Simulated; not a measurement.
# What SiRh (Pm-3m) distorts into, part 2 of 3

Wanted: the energy along a soft mode of SiRh (Pm-3m) and the structure at the end.

DFT PBEsol, scalar-relativistic, plane waves, PAW; PAW set soft_1.

So far, highest frequency on the path or at a solved wavevector (cm⁻¹): step 2 (the dispersion) 355. Also lowest frequency on the path (cm⁻¹): step 2 -117.

**6. Relaxing from the distorted cell**

Starting from the lowest point found, all atoms and the cell are let go, so that strain and other modes of the same symmetry can join in.

input.yaml

```yaml
crystal:
  lattice:
    - [-2.9472507572, 0.0, 2.9472507572]
    - [-2.9472507572, 2.9472507572, 0.0]
    - [-2.9472507572, -5.8945015144, -2.9472507572]
  atoms:
    - { symbol: Si, position: [0.875, 0.25, 0.375] }
    - { symbol: Si, position: [0.6399106201, 0.74254469, 0.125] }
    - { symbol: Si, position: [0.375, 0.25, 0.875] }
    - { symbol: Si, position: [0.1100893799, 0.75745531, 0.625] }
    - { symbol: Rh, position: [0.711214864, 0.519392568, 0.75] }
    - { symbol: Rh, position: [0.461214864, 1.019392568, 0.5] }
    - { symbol: Rh, position: [0.288785136, 0.480607432, 0.25] }
    - { symbol: Rh, position: [1.038785136, 0.980607432, 1.0] }
kpoints:
  mp_grid: { grid: [12, 12, 12] }
hamiltonian:
  xc: pbesol
  pseudopotentials: { kind: paw, paw: { folder: soft_1 }, xc_functional: pbe }
scf:
  occupations: { method: methfessel_paxton, width: 0.2 }
output:
  forces: true
  stress: true
  eigenvalues: true
relax:
  adjacent_minimum: "off"
  f_tol: 0.002
  max_steps: 120
  cell: { stress_tol: 0.03 }
```

The run is started by

```
dft run input.yaml --threads 4 --pin off --max-ram 10240MiB --backend cpu --events-out ev --progress --plain --runs-dir out
```

Numbers of over 12 decimals in the logs are rounded to 6 here.

Output:

```text
[...]
Crystal: 8 atoms, lattice volume = 102.403 Å³
Basis set: ecut = 420 eV, 1973 PW (Γ), exchange–correlation on 60×60×100 points (8 copies of the dense FFT grid, shifted against one another)
Bands: 51, of which v1, the nominal top of the filled ones, is band 42 counted from 1 (41 counted from 0)
Symmetry: 4 space group operations
[...]
k-points: 476 of 1728
[...]
SCF iter   1: F=—  HF=-27849.413129 eV  |F-HF|=—  |Δ(HF+E_count)|=         —  Δρ=1.15e-1  dr2=1.65e1  ethr=3.10e-3  ⟨swp⟩=7.5  Hψ=96148  notcnv=0
[...]
SCF iter   8: F=-27846.121597 eV  HF=-27846.121597 eV  |F-HF|=2.67e-8  |Δ(HF+E_count)|=   1.85e-8  S|Δr|=    0.00e0  Δρ=3.83e-6  dr2=3.05e-8  ethr=1.19e-10  ⟨swp⟩=10.5  Hψ=94634  notcnv=0
SCF 1 converged in 8 iterations: F = -27846.121597 eV  dr2 = 3.05e-8
[...]
relax step   1: F+E_penalty+E_count = -27846.12159709 eV  Δ(F+E_penalty+E_count) = +0.000e0 eV  max|allowed force component| = 4.986e-1 eV/Å  Δτ_max = 0.0000 Å  P = +0.913 GPa  Ω = 102.403 Å³  (8 SCF iters, dr2 threshold 1.00e-7 eV, accepted)
Crystal: 8 atoms, lattice volume = 102.780 Å³
Basis set: ecut = 420 eV, 1967 PW (Γ), exchange–correlation on 60×60×100 points (8 copies of the dense FFT grid, shifted against one another)
[...]
iter 1 solved again at ethr=1.03e-5 eV; its pass at ethr=3.10e-3 eV (dr2=8.68e-3 eV) is discarded
[...]
SCF iter   5: F=-27846.170694 eV  HF=-27846.170694 eV  |F-HF|=1.63e-7  |Δ(HF+E_count)|=   1.07e-6  S|Δr|=    0.00e0  Δρ=1.30e-5  dr2=2.34e-7  ethr=9.52e-10  ⟨swp⟩=6.3  Hψ=97640  notcnv=0
SCF 2 converged in 5 iterations: F = -27846.170694 eV  dr2 = 2.34e-7
[...]
relax step   2: F+E_penalty+E_count = -27846.17069429 eV  Δ(F+E_penalty+E_count) = -4.910e-2 eV  max|allowed force component| = 1.716e-1 eV/Å  Δτ_max = 0.0272 Å  P = -0.133 GPa  Ω = 102.780 Å³  energy of the carried Pulay correction = -1.515e-4 eV  (5 SCF iters, dr2 threshold 8.00e-7 eV, accepted)
Crystal: 8 atoms, lattice volume = 102.913 Å³
Basis set: ecut = 420 eV, 1985 PW (Γ), exchange–correlation on 60×60×100 points (8 copies of the dense FFT grid, shifted against one another)
[...]
SCF iter   5: F=-27846.207991 eV  HF=-27846.207992 eV  |F-HF|=3.90e-7  |Δ(HF+E_count)|=   3.18e-6  S|Δr|=    0.00e0  Δρ=2.64e-5  dr2=6.74e-7  ethr=9.52e-10  ⟨swp⟩=4.6  Hψ=104603  notcnv=0
SCF 3 converged in 5 iterations: F = -27846.207991 eV  dr2 = 6.74e-7
relax step   3: F+E_penalty+E_count = -27846.20799138 eV  Δ(F+E_penalty+E_count) = -3.730e-2 eV  max|allowed force component| = 1.746e-1 eV/Å  Δτ_max = 0.0474 Å  P = -0.120 GPa  Ω = 102.913 Å³  energy of the carried Pulay correction = -2.046e-4 eV  (5 SCF iters, dr2 threshold 8.00e-7 eV, accepted)
[... from here on, the SCF cycles and remarks between the steps are left out ...]
relax step   4: F+E_penalty+E_count = -27846.23228214 eV  Δ(F+E_penalty+E_count) = -2.429e-2 eV  max|allowed force component| = 1.579e-1 eV/Å  Δτ_max = 0.0638 Å  P = -0.947 GPa  Ω = 103.635 Å³  energy of the carried Pulay correction = -4.928e-4 eV  (6 SCF iters, dr2 threshold 8.00e-7 eV, accepted)
relax step   5: F+E_penalty+E_count = -27846.24491658 eV  Δ(F+E_penalty+E_count) = -1.263e-2 eV  max|allowed force component| = 2.096e-1 eV/Å  Δτ_max = 0.1048 Å  P = +2.024 GPa  Ω = 103.243 Å³  energy of the carried Pulay correction = -3.365e-4 eV  (6 SCF iters, dr2 threshold 8.00e-7 eV, accepted)
relax step   6: F+E_penalty+E_count = -27846.25933160 eV  Δ(F+E_penalty+E_count) = -1.442e-2 eV  max|allowed force component| = 8.730e-2 eV/Å  Δτ_max = 0.0217 Å  P = -0.561 GPa  Ω = 104.402 Å³  energy of the carried Pulay correction = -7.963e-4 eV  (5 SCF iters, dr2 threshold 8.00e-7 eV, accepted)
relax step   7: F+E_penalty+E_count = -27846.26594629 eV  Δ(F+E_penalty+E_count) = -6.615e-3 eV  max|allowed force component| = 6.704e-2 eV/Å  Δτ_max = 0.0250 Å  P = +0.007 GPa  Ω = 104.410 Å³  energy of the carried Pulay correction = -7.993e-4 eV  (5 SCF iters, dr2 threshold 8.00e-7 eV, accepted)
relax step   8: F+E_penalty+E_count = -27846.27177498 eV  Δ(F+E_penalty+E_count) = -5.829e-3 eV  max|allowed force component| = 3.737e-2 eV/Å  Δτ_max = 0.0453 Å  P = +0.444 GPa  Ω = 104.962 Å³  energy of the carried Pulay correction = -1.016e-3 eV  (6 SCF iters, dr2 threshold 4.03e-7 eV, accepted)
relax step   9: F+E_penalty+E_count = -27846.28176358 eV  Δ(F+E_penalty+E_count) = -9.989e-3 eV  max|allowed force component| = 4.792e-2 eV/Å  Δτ_max = 0.0599 Å  P = +0.611 GPa  Ω = 105.790 Å³  energy of the carried Pulay correction = -1.340e-3 eV  (6 SCF iters, dr2 threshold 8.00e-7 eV, accepted)
relax step  10: F+E_penalty+E_count = -27846.30023404 eV  Δ(F+E_penalty+E_count) = -1.847e-2 eV  max|allowed force component| = 1.156e-1 eV/Å  Δτ_max = 0.0850 Å  P = +1.083 GPa  Ω = 107.123 Å³  energy of the carried Pulay correction = -1.855e-3 eV  (7 SCF iters, dr2 threshold 8.00e-7 eV, accepted)
relax step  11: F+E_penalty+E_count = -27846.31734685 eV  Δ(F+E_penalty+E_count) = -1.711e-2 eV  max|allowed force component| = 2.588e-1 eV/Å  Δτ_max = 0.1934 Å  P = +0.723 GPa  Ω = 109.401 Å³  energy of the carried Pulay correction = -2.722e-3 eV  (7 SCF iters, dr2 threshold 8.00e-7 eV, accepted)
relax step  12: F+E_penalty+E_count = -27845.82925155 eV  Δ(F+E_penalty+E_count) = +4.881e-1 eV  max|allowed force component| = 1.202e0 eV/Å  Δτ_max = 0.1745 Å  P = +0.072 GPa  Ω = 109.112 Å³  energy of the carried Pulay correction = -2.613e-3 eV  (7 SCF iters, dr2 threshold 8.00e-7 eV, rejected (line search))
relax step  13: F+E_penalty+E_count = -27846.33073268 eV  Δ(F+E_penalty+E_count) = -1.339e-2 eV  max|allowed force component| = 1.616e-1 eV/Å  Δτ_max = 0.0591 Å  P = -0.086 GPa  Ω = 108.998 Å³  energy of the carried Pulay correction = -2.570e-3 eV  (10 SCF iters, accepted)
relax step  14: F+E_penalty+E_count = -27846.33893962 eV  Δ(F+E_penalty+E_count) = -8.207e-3 eV  max|allowed force component| = 1.137e-1 eV/Å  Δτ_max = 0.0712 Å  P = -0.382 GPa  Ω = 108.933 Å³  energy of the carried Pulay correction = -2.545e-3 eV  (6 SCF iters, dr2 threshold 8.00e-7 eV, accepted)
relax step  15: F+E_penalty+E_count = -27846.34329523 eV  Δ(F+E_penalty+E_count) = -4.356e-3 eV  max|allowed force component| = 8.085e-3 eV/Å  Δτ_max = 0.0384 Å  P = +0.047 GPa  Ω = 109.008 Å³  energy of the carried Pulay correction = -2.573e-3 eV  (6 SCF iters, dr2 threshold 8.00e-7 eV, accepted)
relax step  16: F+E_penalty+E_count = -27846.34327327 eV  Δ(F+E_penalty+E_count) = +2.196e-5 eV  max|allowed force component| = 8.802e-3 eV/Å  Δτ_max = 0.0066 Å  P = -0.115 GPa  Ω = 109.129 Å³  energy of the carried Pulay correction = -2.619e-3 eV  (6 SCF iters, dr2 threshold 1.23e-8 eV, accepted)
relax step  17: F+E_penalty+E_count = -27846.34334425 eV  Δ(F+E_penalty+E_count) = -7.098e-5 eV  max|allowed force component| = 1.035e-3 eV/Å  Δτ_max = 0.0015 Å  P = +0.003 GPa  Ω = 109.060 Å³  energy of the carried Pulay correction = -2.593e-3 eV  (4 SCF iters, dr2 threshold 4.47e-8 eV, accepted)
relax step  18: F+E_penalty+E_count = -27846.36615494 eV  Δ(F+E_penalty+E_count) = -2.281e-2 eV  max|allowed force component| = 3.815e-3 eV/Å  Δτ_max = 0.0000 Å  P = +0.344 GPa  Ω = 109.060 Å³  stress off target by 9.37e-1 GPa  SCF on the basis re-selected at this cell (its energy is not comparable with the rows above)  (7 SCF iters)
relax step  19: F+E_penalty+E_count = -27846.36904957 eV  Δ(F+E_penalty+E_count) = -2.895e-3 eV  max|allowed force component| = 1.479e-2 eV/Å  Δτ_max = 0.0271 Å  P = +0.060 GPa  Ω = 109.451 Å³  energy of the carried Pulay correction = -1.479e-4 eV  (6 SCF iters, dr2 threshold 8.00e-7 eV, accepted)
relax step  20: F+E_penalty+E_count = -27846.36918454 eV  Δ(F+E_penalty+E_count) = -1.350e-4 eV  max|allowed force component| = 2.693e-3 eV/Å  Δτ_max = 0.0023 Å  P = -0.023 GPa  Ω = 109.485 Å³  energy of the carried Pulay correction = -1.608e-4 eV  (4 SCF iters, dr2 threshold 1.37e-7 eV, accepted)
relax step  21: F+E_penalty+E_count = -27846.36919208 eV  Δ(F+E_penalty+E_count) = -7.538e-6 eV  max|allowed force component| = 5.614e-4 eV/Å  Δτ_max = 0.0006 Å  P = +0.005 GPa  Ω = 109.473 Å³  energy of the carried Pulay correction = -1.562e-4 eV  (4 SCF iters, dr2 threshold 3.56e-9 eV, accepted)
[...]
SCF iter   5: F=-27846.369358 eV  HF=-27846.369358 eV  |F-HF|=1.46e-11  |Δ(HF+E_count)|=  3.64e-12  S|Δr|=    0.00e0  Δρ=8.18e-8  dr2=1.10e-11  ethr=1.00e-12  ⟨swp⟩=5.0  Hψ=93087  notcnv=0
SCF 22 converged in 5 iterations: F = -27846.369358 eV  dr2 = 1.10e-11
relax step  22: F+E_penalty+E_count = -27846.36935787 eV  Δ(F+E_penalty+E_count) = -1.658e-4 eV  max|allowed force component| = 5.808e-4 eV/Å  Δτ_max = 0.0000 Å  P = +0.002 GPa  Ω = 109.473 Å³  stress off target by 3.50e-3 GPa  SCF on the basis re-selected at this cell (its energy is not comparable with the rows above)  (5 SCF iters)
[...]
SCF converged after 5 iterations
[...]
Free energy (F): -27846.369358 eV
[...]
Internal energy: -27846.373495 eV  (E = F + TS)
E sigma→0 (E₀):  -27846.370392 eV
Entropy (-TS):   0.004137 eV (0.517 meV/atom)
Fermi energy:    16.736716 eV
[...]
--- Forces (eV/Å), atoms counted from 1 ---
  atom   1  Si     0.00000000     0.00000000    -0.00000000
  atom   2  Si     0.00028060     0.00028060     0.00001144
  atom   3  Si     0.00000000     0.00000000    -0.00000000
  atom   4  Si    -0.00028060    -0.00028060    -0.00001144
  atom   5  Rh    -0.00058077    -0.00058077     0.00011003
  atom   6  Rh    -0.00025159    -0.00025159     0.00019108
  atom   7  Rh     0.00025159     0.00025159    -0.00019108
  atom   8  Rh     0.00058077     0.00058077    -0.00011003
  max |Σ_I F_I| component: 1.36e-20 eV/Å
--- Stress (GPa, compression-positive) ---
        0.003034      -0.000466      -0.000904
       -0.000466       0.003034      -0.000904
       -0.000904      -0.000904       0.000496
  P = ⅓ Tr σ = 0.0022 GPa (0.022 kbar)
--- Band table (eV; the first three rows and the last of 476) ---
  k-point 0: bands = [... 38 lower, 15.8871, 16.2548, 16.6899, 18.0855, 18.3564, 18.9927, 19.1619, 20.1826, ... 5 higher]
  k-point 1: bands = [... 38 lower, 15.8889, 16.1936, 16.7943, 18.0860, 18.3334, 18.9846, 19.1596, 20.1873, ... 5 higher]
  k-point 2: bands = [... 38 lower, 15.8941, 16.1108, 16.9927, 18.0833, 18.2504, 18.9559, 19.1527, 19.8396, ... 5 higher]
  k-point 475: bands = [... 38 lower, 15.4580, 15.4602, 15.6770, 16.4004, 16.5758, 18.1359, 18.9863, 19.6113, ... 5 higher]
--- Relaxed structure (20 steps of the walk, 19 accepted, 2 SCFs on fresh bases) ---
  F+E_penalty+E_count = -27846.36935787 eV   max|allowed force component| = 5.808e-4 eV/Å   (the final SCF, on the basis selected at the relaxed cell)
  cell:  # Å, volume = 109.4734 Å³
    - [-3.128238, -0.422438, 3.293417]
    - [-2.705800, 2.705800, 0.0]
    - [-3.350018, -6.055819, -2.670321]
  atoms:
    - { symbol: Si, position: [0.875, 0.250000, 0.375] }
    - { symbol: Si, position: [0.700412, 0.680329, 0.061071] }
    - { symbol: Si, position: [0.375000, 0.250000, 0.875] }
    - { symbol: Si, position: [0.049588, 0.819671, 0.688929] }
    - { symbol: Rh, position: [0.642737, 0.535300, 0.713337] }
    - { symbol: Rh, position: [0.332660, 1.096356, 0.525372] }
    - { symbol: Rh, position: [0.417340, 0.403644, 0.224628] }
    - { symbol: Rh, position: [1.107263, 0.964700, 1.036663] }
```

The job ended after 14 min (4 threads of Arm Neoverse V1, shared host; peak memory 1.9 GiB).

Step by step:

```
step  energy less that of the first step (eV)  largest force component (eV/Å)  pressure (GPa)  volume (Å³)
   1                                   0.0000                          0.4986            0.91       102.40
   2                                  -0.0491                          0.1716           -0.13       102.78
   3                                  -0.0864                          0.1746           -0.12       102.91
   4                                  -0.1107                          0.1579           -0.95       103.64
   5                                  -0.1233                          0.2096            2.02       103.24
   6                                  -0.1377                          0.0873           -0.56       104.40
   7                                  -0.1443                          0.0670            0.01       104.41
   8                                  -0.1502                          0.0374            0.44       104.96
   9                                  -0.1602                          0.0479            0.61       105.79
  10                                  -0.1786                          0.1156            1.08       107.12
  11                                  -0.1957                          0.2588            0.72       109.40
  12                                   0.2923                          1.2017            0.07       109.11
  13                                  -0.2091                          0.1616           -0.09       109.00
  14                                  -0.2173                          0.1137           -0.38       108.93
  15                                  -0.2217                          0.0081            0.05       109.01
  16                                  -0.2217                          0.0088           -0.12       109.13
  17                                  -0.2217                          0.0010            0.00       109.06
 18*                                  -0.2446                          0.0038            0.34       109.06
  19                                  -0.2475                          0.0148            0.06       109.45
  20                                  -0.2476                          0.0027           -0.02       109.48
  21                                  -0.2476                          0.0006            0.00       109.47
 22*                                  -0.2478                          0.0006            0.00       109.47
```

Relaxation steps marked * repeat the geometry before them on a plane-wave basis chosen anew for their cell, so energy and pressure can jump there. Relaxation step 12 was tried and not accepted.

Forces are held to the 4 operations that the run works with; a distortion that breaks them can't arise in this run.

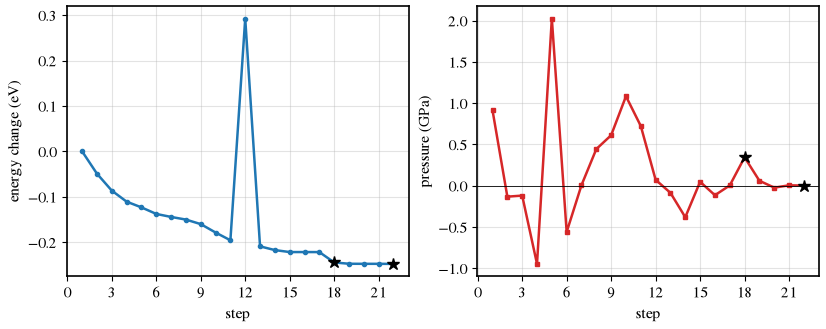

Energy and pressure along the relaxation. Stars mark steps on a basis chosen anew.

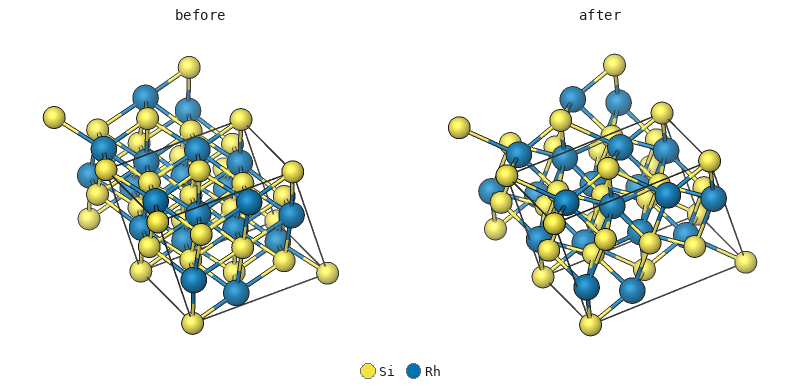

Before and after, at one scale.

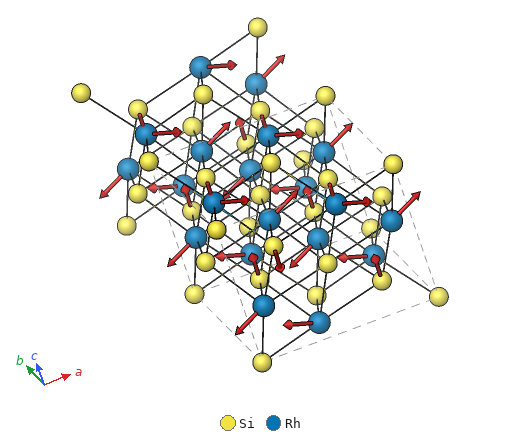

Displacements in the relaxation, exaggerated, measured against the changing cell; the longest in the cell stands for 0.51 Å. 1×2×1 conventional cells are drawn. Some periodic images of atoms are drawn too.

```
     cell as run  before   after  change
           a (Å)   4.168   4.562  +9.4 %
           b (Å)   4.168   3.827  -8.2 %
           c (Å)   7.219   7.418  +2.8 %
           α (°)  106.78  104.95  -1.7 %
           β (°)   90.00   82.80  -8.0 %
           γ (°)   60.00   65.20  +8.7 %
volume (Å³/atom)   12.80   13.68  +6.9 %
```

The atoms that moved most (Å, as changes of fractional coordinates times the final cell):

| atom | dx | dy | dz | length |
| --- | --- | --- | --- | --- |
| Rh6 | 0.109 | 0.109 | -0.491 | 0.515 |
| Rh7 | -0.109 | -0.109 | 0.491 | 0.515 |
| Si4 | -0.193 | -0.193 | -0.370 | 0.460 |
| Si2 | 0.193 | 0.193 | 0.370 | 0.460 |
| Rh8 | -0.294 | -0.294 | 0.128 | 0.435 |
| Rh5 | 0.294 | 0.294 | -0.128 | 0.435 |

This step gave:

```yaml
pressure: 0.002188 GPa
volume_per_atom: 13.68 Å³
```

The distorted start has space group C2/m; the relaxation ends in C2/m.

**7. The new phase in its own primitive cell**

The relaxed structure is symmetrised, reduced to its primitive cell and relaxed tightly, as its phonons need.

input.yaml, the sections that differ from step 6:

```yaml
crystal:
  lattice:
    - [4.1412856286, -1.9132898147, 0.0]
    - [4.1412856286, 1.9132898147, 0.0]
    - [-2.2326849067, 0.0, 6.9081648705]
  atoms:
    - { symbol: Si, position: [0.0, 0.0, 0.0] }
    - { symbol: Si, position: [0.7442586914, 0.7442586914, 0.3139292716] }
    - { symbol: Si, position: [0.5, 0.5, 0.5] }
    - { symbol: Si, position: [0.2557413086, 0.2557413086, 0.6860707284] }
    - { symbol: Rh, position: [0.9469631177, 0.9469631177, 0.661662945] }
    - { symbol: Rh, position: [0.6959841327, 0.6959841327, 0.8496279915] }
    - { symbol: Rh, position: [0.3040158673, 0.3040158673, 0.1503720085] }
    - { symbol: Rh, position: [0.0530368823, 0.0530368823, 0.338337055] }
kpoints:
  mp_grid: { grid: [10, 10, 6] }
relax:
  adjacent_minimum: "off"
  f_tol: 0.001
  max_steps: 60
  cell: { stress_tol: 0.01 }
# hamiltonian, scf, output: as in step 6
```

Output:

```text
[...]
Crystal: 8 atoms, lattice volume = 109.473 Å³
Basis set: ecut = 420 eV, 2159 PW (Γ), exchange–correlation on 64×64×100 points (8 copies of the dense FFT grid, shifted against one another)
Bands: 51, of which v1, the nominal top of the filled ones, is band 42 counted from 1 (41 counted from 0)
Symmetry: 4 space group operations
[...]
k-points: 172 of 600
[...]
atoms:
    - { symbol: Si, position: [0, 0, 0] }
    - { symbol: Si, position: [0.743979, 0.743979, 0.313149] }
    - { symbol: Si, position: [0.5, 0.5, 0.5] }
    - { symbol: Si, position: [0.256021, 0.256021, 0.686851] }
    - { symbol: Rh, position: [0.946719, 0.946719, 0.661392] }
    - { symbol: Rh, position: [0.695776, 0.695776, 0.849640] }
    - { symbol: Rh, position: [0.304224, 0.304224, 0.150360] }
    - { symbol: Rh, position: [0.053281, 0.053281, 0.338608] }
[key lines of the parts left out:]
SCF converged after 5 iterations
Free energy (F): -27846.368868 eV
Fermi energy:    16.752864 eV
P = ⅓ Tr σ = 0.0034 GPa (0.034 kbar)
```

Run time: 80 s. Hardware: 4 threads; peak memory 0.93 GiB.

Relaxation path:

```csv
step,energy less that of the first step (eV),largest force component (eV/Å),pressure (GPa),volume (Å³)
1,0.0000,0.0132,0.00,109.47
2,-0.0001,0.0078,0.01,109.46
3,-0.0001,0.0048,0.00,109.45
4,-0.0001,0.0018,0.00,109.45
5,-0.0001,0.0004,0.00,109.44
6*,-0.0001,0.0004,0.00,109.44
```

Relaxation steps marked * repeat the geometry before them on a plane-wave basis chosen anew for their cell, so energy and pressure can jump there.

Forces are held to the 4 operations that the run works with; a distortion that breaks them can't arise in this run.

| cell as run | before | after | change |
| --- | --- | --- | --- |
| a (Å) | 4.562 | 4.562 | -0.0 % |
| b (Å) | 4.562 | 4.562 | -0.0 % |
| c (Å) | 7.260 | 7.256 | -0.0 % |
| α (°) | 106.21 | 106.28 | +0.1 % |
| β (°) | 106.21 | 106.28 | +0.1 % |
| γ (°) | 49.59 | 49.65 | +0.1 % |
| volume (Å³/atom) | 13.68 | 13.68 | -0.0 % |

Numbers from this step:

| Quantity | Value |
| --- | --- |
| pressure | 0.003420 GPa |

The largest force component left is 0.37 meV/Å and the pressure is 0.003 GPa, within the tolerances set. The cell now holds 13.68 Å³/atom.

(Continued in part 3 of 3.)

[Logs are printed without paths, hosts, clocks, repeated set-up lines and the standing remarks that a program may print on its own settings, such as how far it seeks lower states.]

[Hosts, paths, dates, database ids (printed as entryN), source tags and the programs' standing remarks are cut or masked in the printed files.]
